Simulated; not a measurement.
Run report: C7H14, molecular dynamics (part 1 of 4)

The run: molecular dynamics of C7H14. Method and program: RKS BLYP-d3bj/6-31G*.

The geometry comes from this level: PBE0-D4/def2-TZVP. Figures and captions count atoms from 1; the log counts them from 0 in places.

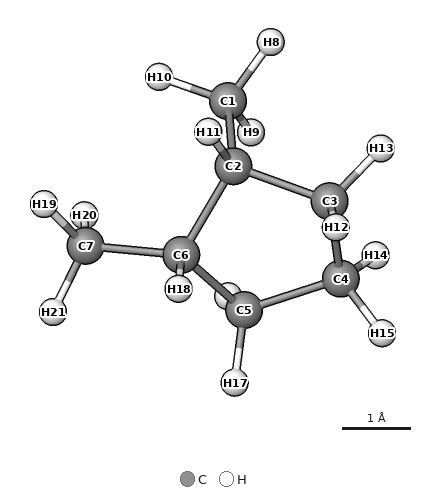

Figure 1. The structure as given in the input (ball-and-stick view, seen on its broad side; atoms are numbered from 1 in the order of the input).

The input:
```yaml
crystal:
  periodic: [false, false, false]
  atoms:
    - {symbol: C, position_ang: [-0.533653, -1.317216, -1.155892]}
    - {symbol: C, position_ang: [0.564113, -0.798526, -0.238259]}
    - {symbol: C, position_ang: [0.308409, -1.170781, 1.222482]}
    - {symbol: C, position_ang: [-0.683068, -0.112346, 1.735727]}
    - {symbol: C, position_ang: [-0.521845, 1.096006, 0.792406]}
    - {symbol: C, position_ang: [0.626700, 0.735005, -0.158223]}
    - {symbol: C, position_ang: [0.599294, 1.480678, -1.477021]}
    - {symbol: H, position_ang: [-0.585971, -2.407835, -1.109101]}
    - {symbol: H, position_ang: [-1.516466, -0.929700, -0.872286]}
    - {symbol: H, position_ang: [-0.356945, -1.039709, -2.197362]}
    - {symbol: H, position_ang: [1.523106, -1.200786, -0.582594]}
    - {symbol: H, position_ang: [1.247019, -1.103911, 1.781018]}
    - {symbol: H, position_ang: [-0.062660, -2.191891, 1.340794]}
    - {symbol: H, position_ang: [-1.707220, -0.490914, 1.705073]}
    - {symbol: H, position_ang: [-0.482778, 0.147737, 2.776897]}
    - {symbol: H, position_ang: [-1.437865, 1.262108, 0.217133]}
    - {symbol: H, position_ang: [-0.322399, 2.026261, 1.329063]}
    - {symbol: H, position_ang: [1.569380, 0.976158, 0.350364]}
    - {symbol: H, position_ang: [1.415010, 1.165937, -2.134003]}
    - {symbol: H, position_ang: [-0.342054, 1.316121, -2.008037]}
    - {symbol: H, position_ang: [0.699901, 2.557595, -1.318179]}
basis:
  gaussian: {orbitals: "6-31G*"}
hamiltonian: {xc: {name: BLYP}, dispersion: d3bj}
md: {timestep: 1 fs, n_steps: 50, ensemble: nvt_nose_hoover, temperature: 1000, initial_velocities: maxwell_boltzmann, seed: 737}
```

Hardware: 2 CPU threads, shared host.

Run as:
```bash
dft run in.yaml --threads 2 --pin off --events-out ev --progress --plain --max-ram 32768MiB --backend cpu
```

The program's output:
```
Functional definition: BLYP
  name "BLYP"
  cite "Becke, Phys. Rev. A 38, 3098 (1988) doi:10.1103/PhysRevA.38.3098"
  cite "Lee, Yang & Parr, Phys. Rev. B 37, 785 (1988) doi:10.1103/PhysRevB.37.785"
  parameter beta = 0.0042
  parameter a = 0.04918
  parameter b = 0.132
  parameter c = 0.2533
  parameter d = 0.349
  exchange = b88_x(beta = beta)
  correlation = lyp_c(a = a, b = b, c = c, d = d)
1785 factors; their error is unknown
mean field evaluation 1: about -7464.8782 eV, gradient 8.4e1 eV
mean field evaluation 2: about -7436.6200 eV, gradient 1.3e2 eV
mean field evaluation 4: about -7482.7768 eV, gradient 6.8e0 eV
mean field evaluation 8: about -7482.8741 eV, gradient 2.9e-1 eV
mean field evaluation 16: about -7482.7303 eV, gradient 5.1e-3 eV
mean field -7482.73032833 eV, -274.9852675895 hartree, gradient 1.2e-5 eV, S^2 0.000000; 0 other end points of the search recorded, 0 dependent functions left out
the calculation of the forces begins
reference -7482.73065092 eV, -274.9852794442 hartree; 28, 28 occupied and 105, 105 virtual orbitals, 1785 factors
md step     0: t =     0.00 fs  T =  1000.0 K  F+E_penalty+E_count = -7483.82029911 eV  E_kin = 2.455940 eV  conserved = -7481.36435913 eV  (30 SCF iters)
these checks for a lower state are left out or cut short: starts, cluster_reference, orbital_swaps, neighbouring_geometries, increment
1785 factors; their error is unknown
mean field -7482.40440530 eV, -274.9732901388 hartree, gradient 1.3e-5 eV, S^2 0.000000; 0 other end points of the search recorded, 0 dependent functions left out
the calculation of the forces begins
reference -7482.40472767 eV, -274.9733019857 hartree; 28, 28 occupied and 105, 105 virtual orbitals, 1785 factors
md step     1: t =     1.00 fs  T =   875.2 K  F+E_penalty+E_count = -7483.49261381 eV  E_kin = 2.149549 eV  conserved = -7481.34307174 eV  (29 SCF iters, 3 dispersion substeps)
[... from here on the SCF iterations and repeated set-up lines of each step are left out, up to the last step ...]
md step     2: t =     2.00 fs  T =   655.7 K  F+E_penalty+E_count = -7482.90751214 eV  E_kin = 1.610456 eV  conserved = -7481.29711644 eV  (29 SCF iters, 3 dispersion substeps)
md step     3: t =     3.00 fs  T =   563.5 K  F+E_penalty+E_count = -7482.69182311 eV  E_kin = 1.383997 eV  conserved = -7481.30802825 eV  (29 SCF iters, 3 dispersion substeps)
md step     4: t =     4.00 fs  T =   570.5 K  F+E_penalty+E_count = -7482.73414100 eV  E_kin = 1.401106 eV  conserved = -7481.33349003 eV  (31 SCF iters, 3 dispersion substeps)
md step     5: t =     5.00 fs  T =   537.1 K  F+E_penalty+E_count = -7482.64896830 eV  E_kin = 1.319207 eV  conserved = -7481.33057932 eV  (29 SCF iters, 3 dispersion substeps)
md step     6: t =     6.00 fs  T =   446.4 K  F+E_penalty+E_count = -7482.41634291 eV  E_kin = 1.096356 eV  conserved = -7481.32123957 eV  (30 SCF iters, 3 dispersion substeps)
md step     7: t =     7.00 fs  T =   347.3 K  F+E_penalty+E_count = -7482.16509047 eV  E_kin = 0.853005 eV  conserved = -7481.31379638 eV  (31 SCF iters, 3 dispersion substeps)
md step     8: t =     8.00 fs  T =   298.0 K  F+E_penalty+E_count = -7482.03184280 eV  E_kin = 0.731840 eV  conserved = -7481.30218869 eV  (30 SCF iters, 3 dispersion substeps)
md step     9: t =     9.00 fs  T =   366.0 K  F+E_penalty+E_count = -7482.19591768 eV  E_kin = 0.898950 eV  conserved = -7481.29976086 eV  (30 SCF iters, 3 dispersion substeps)
md step    10: t =    10.00 fs  T =   549.1 K  F+E_penalty+E_count = -7482.67039595 eV  E_kin = 1.348517 eV  conserved = -7481.32565105 eV  (31 SCF iters, 3 dispersion substeps)
md step    11: t =    11.00 fs  T =   704.0 K  F+E_penalty+E_count = -7483.07726091 eV  E_kin = 1.728973 eV  conserved = -7481.35353638 eV  (29 SCF iters, 3 dispersion substeps)
md step    12: t =    12.00 fs  T =   686.1 K  F+E_penalty+E_count = -7483.02457086 eV  E_kin = 1.684941 eV  conserved = -7481.34662261 eV  (30 SCF iters, 3 dispersion substeps)
md step    13: t =    13.00 fs  T =   548.7 K  F+E_penalty+E_count = -7482.64515029 eV  E_kin = 1.347676 eV  conserved = -7481.30611475 eV  (29 SCF iters, 3 dispersion substeps)
md step    14: t =    14.00 fs  T =   495.1 K  F+E_penalty+E_count = -7482.50661459 eV  E_kin = 1.215848 eV  conserved = -7481.30091665 eV  (29 SCF iters, 3 dispersion substeps)
md step    15: t =    15.00 fs  T =   558.9 K  F+E_penalty+E_count = -7482.69211408 eV  E_kin = 1.372674 eV  conserved = -7481.33124592 eV  (30 SCF iters, 3 dispersion substeps)
md step    16: t =    16.00 fs  T =   595.7 K  F+E_penalty+E_count = -7482.78466959 eV  E_kin = 1.463092 eV  conserved = -7481.33532583 eV  (30 SCF iters, 3 dispersion substeps)
md step    17: t =    17.00 fs  T =   550.0 K  F+E_penalty+E_count = -7482.66148259 eV  E_kin = 1.350849 eV  conserved = -7481.32642609 eV  (30 SCF iters, 3 dispersion substeps)
md step    18: t =    18.00 fs  T =   459.5 K  F+E_penalty+E_count = -7482.43009404 eV  E_kin = 1.128477 eV  conserved = -7481.31932514 eV  (30 SCF iters, 3 dispersion substeps)
md step    19: t =    19.00 fs  T =   377.7 K  F+E_penalty+E_count = -7482.21665812 eV  E_kin = 0.927662 eV  conserved = -7481.30840550 eV  (31 SCF iters, 3 dispersion substeps)
md step    20: t =    20.00 fs  T =   373.0 K  F+E_penalty+E_count = -7482.19614943 eV  E_kin = 0.916006 eV  conserved = -7481.30119601 eV  (51 SCF iters, 3 dispersion substeps)
md step    21: t =    21.00 fs  T =   473.5 K  F+E_penalty+E_count = -7482.45805514 eV  E_kin = 1.162819 eV  conserved = -7481.31827622 eV  (30 SCF iters, 3 dispersion substeps)
md step    22: t =    22.00 fs  T =   584.1 K  F+E_penalty+E_count = -7482.75235742 eV  E_kin = 1.434465 eV  conserved = -7481.34355587 eV  (29 SCF iters, 3 dispersion substeps)
md step    23: t =    23.00 fs  T =   572.3 K  F+E_penalty+E_count = -7482.72090149 eV  E_kin = 1.405452 eV  conserved = -7481.34410553 eV  (29 SCF iters, 3 dispersion substeps)
md step    24: t =    24.00 fs  T =   446.6 K  F+E_penalty+E_count = -7482.37848329 eV  E_kin = 1.096888 eV  conserved = -7481.31300105 eV  (29 SCF iters, 3 dispersion substeps)
md step    25: t =    25.00 fs  T =   371.2 K  F+E_penalty+E_count = -7482.17549249 eV  E_kin = 0.911640 eV  conserved = -7481.29757873 eV  (30 SCF iters, 3 dispersion substeps)
md step    26: t =    26.00 fs  T =   419.7 K  F+E_penalty+E_count = -7482.31906464 eV  E_kin = 1.030794 eV  conserved = -7481.32436983 eV  (30 SCF iters, 3 dispersion substeps)
md step    27: t =    27.00 fs  T =   473.7 K  F+E_penalty+E_count = -7482.45890673 eV  E_kin = 1.163319 eV  conserved = -7481.33449930 eV  (30 SCF iters, 3 dispersion substeps)
md step    28: t =    28.00 fs  T =   455.5 K  F+E_penalty+E_count = -7482.40245020 eV  E_kin = 1.118571 eV  conserved = -7481.32584064 eV  (30 SCF iters, 3 dispersion substeps)
md step    29: t =    29.00 fs  T =   395.7 K  F+E_penalty+E_count = -7482.24457322 eV  E_kin = 0.971786 eV  conserved = -7481.31766284 eV  (29 SCF iters, 3 dispersion substeps)
md step    30: t =    30.00 fs  T =   349.7 K  F+E_penalty+E_count = -7482.12020571 eV  E_kin = 0.858912 eV  conserved = -7481.30883577 eV  (30 SCF iters, 3 dispersion substeps)
md step    31: t =    31.00 fs  T =   375.3 K  F+E_penalty+E_count = -7482.17475747 eV  E_kin = 0.921753 eV  conserved = -7481.30326231 eV  (30 SCF iters, 3 dispersion substeps)
md step    32: t =    32.00 fs  T =   495.2 K  F+E_penalty+E_count = -7482.47910920 eV  E_kin = 1.216204 eV  conserved = -7481.31656475 eV  (30 SCF iters, 3 dispersion substeps)
md step    33: t =    33.00 fs  T =   633.7 K  F+E_penalty+E_count = -7482.83629336 eV  E_kin = 1.556292 eV  conserved = -7481.33821797 eV  (29 SCF iters, 3 dispersion substeps)
md step    34: t =    34.00 fs  T =   675.6 K  F+E_penalty+E_count = -7482.93809749 eV  E_kin = 1.659354 eV  conserved = -7481.34237410 eV  (29 SCF iters, 3 dispersion substeps)
md step    35: t =    35.00 fs  T =   606.7 K  F+E_penalty+E_count = -7482.74192971 eV  E_kin = 1.490081 eV  conserved = -7481.32089462 eV  (29 SCF iters, 3 dispersion substeps)
md step    36: t =    36.00 fs  T =   550.9 K  F+E_penalty+E_count = -7482.57931453 eV  E_kin = 1.353072 eV  conserved = -7481.30029813 eV  (29 SCF iters, 3 dispersion substeps)
md step    37: t =    37.00 fs  T =   601.1 K  F+E_penalty+E_count = -7482.71961535 eV  E_kin = 1.476202 eV  conserved = -7481.32258697 eV  (29 SCF iters, 3 dispersion substeps)
md step    38: t =    38.00 fs  T =   658.0 K  F+E_penalty+E_count = -7482.87119051 eV  E_kin = 1.615982 eV  conserved = -7481.34010808 eV  (29 SCF iters, 3 dispersion substeps)
md step    39: t =    39.00 fs  T =   615.6 K  F+E_penalty+E_count = -7482.75273065 eV  E_kin = 1.511886 eV  conserved = -7481.33165421 eV  (29 SCF iters, 3 dispersion substeps)
md step    40: t =    40.00 fs  T =   497.6 K  F+E_penalty+E_count = -7482.44557640 eV  E_kin = 1.222011 eV  conserved = -7481.31965317 eV  (29 SCF iters, 3 dispersion substeps)
md step    41: t =    41.00 fs  T =   377.8 K  F+E_penalty+E_count = -7482.13565591 eV  E_kin = 0.927761 eV  conserved = -7481.30824511 eV  (30 SCF iters, 3 dispersion substeps)
md step    42: t =    42.00 fs  T =   329.7 K  F+E_penalty+E_count = -7482.00756566 eV  E_kin = 0.809758 eV  conserved = -7481.30171400 eV  (30 SCF iters, 3 dispersion substeps)
md step    43: t =    43.00 fs  T =   385.4 K  F+E_penalty+E_count = -7482.15129464 eV  E_kin = 0.946546 eV  conserved = -7481.31237302 eV  (30 SCF iters, 3 dispersion substeps)
md step    44: t =    44.00 fs  T =   483.3 K  F+E_penalty+E_count = -7482.40659544 eV  E_kin = 1.186992 eV  conserved = -7481.33187885 eV  (30 SCF iters, 3 dispersion substeps)
md step    45: t =    45.00 fs  T =   517.5 K  F+E_penalty+E_count = -7482.49173166 eV  E_kin = 1.270859 eV  conserved = -7481.33863611 eV  (29 SCF iters, 3 dispersion substeps)
md step    46: t =    46.00 fs  T =   457.5 K  F+E_penalty+E_count = -7482.32389549 eV  E_kin = 1.123511 eV  conserved = -7481.32361394 eV  (29 SCF iters, 3 dispersion substeps)
md step    47: t =    47.00 fs  T =   403.2 K  F+E_penalty+E_count = -7482.15940914 eV  E_kin = 0.990116 eV  conserved = -7481.29746305 eV  (29 SCF iters, 3 dispersion substeps)
md step    48: t =    48.00 fs  T =   483.7 K  F+E_penalty+E_count = -7482.36325160 eV  E_kin = 1.188037 eV  conserved = -7481.30860614 eV  (30 SCF iters, 3 dispersion substeps)
md step    49: t =    49.00 fs  T =   640.0 K  F+E_penalty+E_count = -7482.77134049 eV  E_kin = 1.571825 eV  conserved = -7481.33966231 eV  (29 SCF iters, 3 dispersion substeps)
these checks for a lower state are left out or cut short: starts, cluster_reference, orbital_swaps, neighbouring_geometries, increment
1785 factors; their error is unknown
mean field -7481.86676059 eV, -274.9535320601 hartree, gradient 1.3e-5 eV, S^2 0.000000; 0 other end points of the search recorded, 0 dependent functions left out
the calculation of the forces begins
reference -7481.86709139 eV, -274.9535442171 hartree; 28, 28 occupied and 105, 105 virtual orbitals, 1785 factors
1785 factors; their error is unknown
mean field evaluation 416: about -7482.0172 eV, gradient 1.3e-1 eV
mean field -7481.86676059 eV, -274.9535320601 hartree, gradient 1.4e-5 eV, S^2 0.000000; 1 other end points of the search recorded, 0 dependent functions left out
the calculation of the forces begins
reference -7481.86709139 eV, -274.9535442171 hartree; 28, 28 occupied and 105, 105 virtual orbitals, 1785 factors
md step    50: t =    50.00 fs  T =   709.4 K  F+E_penalty+E_count = -7482.93183521 eV  E_kin = 1.742276 eV  conserved = -7481.33793563 eV  (50 SCF iters, 3 dispersion substeps)
```

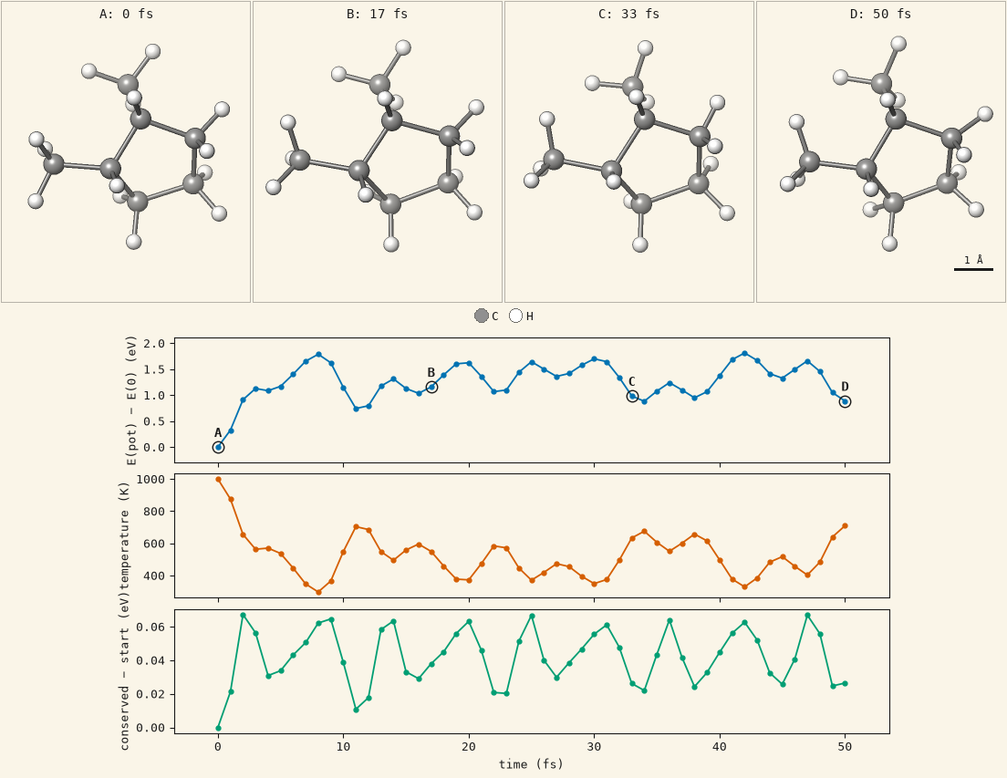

Figure 2. Frames of the molecular dynamics (ball-and-stick, seen on its broad side) above the curves, on which the letters mark them. The trajectory kept here has 51 frames over 50 fs. The temperature starts at 1000 K, ranges from 298 to 1000 K and averages 499 K over the second half. The potential energy ends 0.888 eV above its first value. The conserved quantity stays within 0.067 eV. After an unweighted best fit of the last frame on the first, the root-mean-square displacement is 0.35 Å, and H19 has moved furthest (0.83 Å).

```
Total energy: -7482.93216602 eV, -274.9926849877 hartree
Atom 0 at    -0.511857    -1.315427    -1.212102 Å, force     0.479758    -1.652140     0.246820 eV/Å
Atom 1 at     0.606432    -0.787868    -0.225566 Å, force     0.174537    -0.809000    -0.572688 eV/Å
Atom 2 at     0.342943    -1.190056     1.255426 Å, force    -0.516683    -0.327951     1.083639 eV/Å
Atom 3 at    -0.727441    -0.110274     1.688835 Å, force    -0.752394    -1.147596     0.991317 eV/Å
Atom 4 at    -0.529279     1.109798     0.828493 Å, force    -1.004263     2.995771    -0.394582 eV/Å
Atom 5 at     0.592285     0.745335    -0.136766 Å, force     1.416566     0.460534     0.088741 eV/Å
Atom 6 at     0.587710     1.429934    -1.494237 Å, force    -0.566934     1.651887    -0.699303 eV/Å
Atom 7 at    -0.291097    -2.447601    -1.402127 Å, force    -0.711421     1.574155     0.359462 eV/Å
Atom 8 at    -1.507180    -1.168335    -0.737019 Å, force     0.244034    -0.379221    -0.133369 eV/Å
Atom 9 at    -0.595160    -0.845495    -2.218555 Å, force     0.451754     0.013710     0.474524 eV/Å
Atom 10 at     1.625866    -1.109037    -0.566292 Å, force    -0.586323    -0.056097     0.007023 eV/Å
Atom 11 at     1.293377    -1.035014     1.895783 Å, force    -1.085415    -0.244215    -0.912526 eV/Å
Atom 12 at    -0.121249    -2.205515     1.575731 Å, force     1.023693     1.004375    -1.061205 eV/Å
Atom 13 at    -1.778688    -0.498845     1.649126 Å, force     0.552596     0.012552    -0.235250 eV/Å
Atom 14 at    -0.536524     0.030740     2.749303 Å, force    -0.170409     0.574893     0.558687 eV/Å
Atom 15 at    -1.422069     1.621778     0.306681 Å, force     0.373157    -1.664807     0.176262 eV/Å
Atom 16 at    -0.276741     2.052812     1.382937 Å, force     0.517171    -0.711714     0.317202 eV/Å
Atom 17 at     1.534846     1.086102     0.386353 Å, force    -0.364107    -0.557876    -0.295161 eV/Å
Atom 18 at     0.711710     0.749358    -2.360820 Å, force     0.049341     0.214869     0.275270 eV/Å
Atom 19 at    -0.377344     2.009690    -1.630051 Å, force     0.572060    -0.615099    -0.153862 eV/Å
Atom 20 at     1.370273     2.220418    -1.548057 Å, force    -0.096718    -0.337030    -0.121000 eV/Å
Dipole moment:     0.017708     0.027003     0.024855 e Å
```

Trajectory as extended XYZ (Å, eV, eV/Å), 38 of the 51 frames kept, from step=0 to step=50:
```
21
Properties=species:S:1:pos:R:3:forces:R:3 step=0 time_fs=0.0 energy=-7483.82030 temperature=1000.0
C    -0.5337   -1.3172   -1.1559   -0.1522  -0.1084  -0.1673
C     0.5641   -0.7985   -0.2383    0.2316  -0.1484  -0.1492
C     0.3084   -1.1708    1.2225    0.1095  -0.3096   0.1966
C    -0.6831   -0.1123    1.7357   -0.2189  -0.0258   0.3089
C    -0.5218    1.0960    0.7924   -0.1763   0.3236   0.0541
C     0.6267    0.7350   -0.1582    0.2247   0.1238  -0.0132
C     0.5993    1.4807   -1.4770    0.0207   0.1271  -0.1879
H    -0.5860   -2.4078   -1.1091   -0.0375  -0.3505   0.0023
H    -1.5165   -0.9297   -0.8723   -0.3028   0.0993   0.0585
H    -0.3569   -1.0397   -2.1974    0.0343   0.0801  -0.3300
H     1.5231   -1.2008   -0.5826    0.2932  -0.1337  -0.1263
H     1.2470   -1.1039    1.7810    0.2923   0.0037   0.1861
H    -0.0627   -2.1919    1.3408   -0.0962  -0.3314   0.0574
H    -1.7072   -0.4909    1.7051   -0.3252  -0.1203   0.0053
H    -0.4828    0.1477    2.7769    0.0456   0.0769   0.3430
H    -1.4379    1.2621    0.2171   -0.2869   0.0686  -0.1627
H    -0.3224    2.0263    1.3291    0.0471   0.3067   0.1552
H     1.5694    0.9762    0.3504    0.2915   0.0939   0.1492
H     1.4150    1.1659   -2.1340    0.2534  -0.0917  -0.2282
H    -0.3421    1.3161   -2.0080   -0.2778  -0.0378  -0.1804
H     0.6999    2.5576   -1.3182    0.0301   0.3536   0.0285
```

Time and hardware: the run behind this (21 atoms in its input) took 2.5 min on 2 threads of AMD EPYC 7R13. The machine was shared, and the program was a development build.
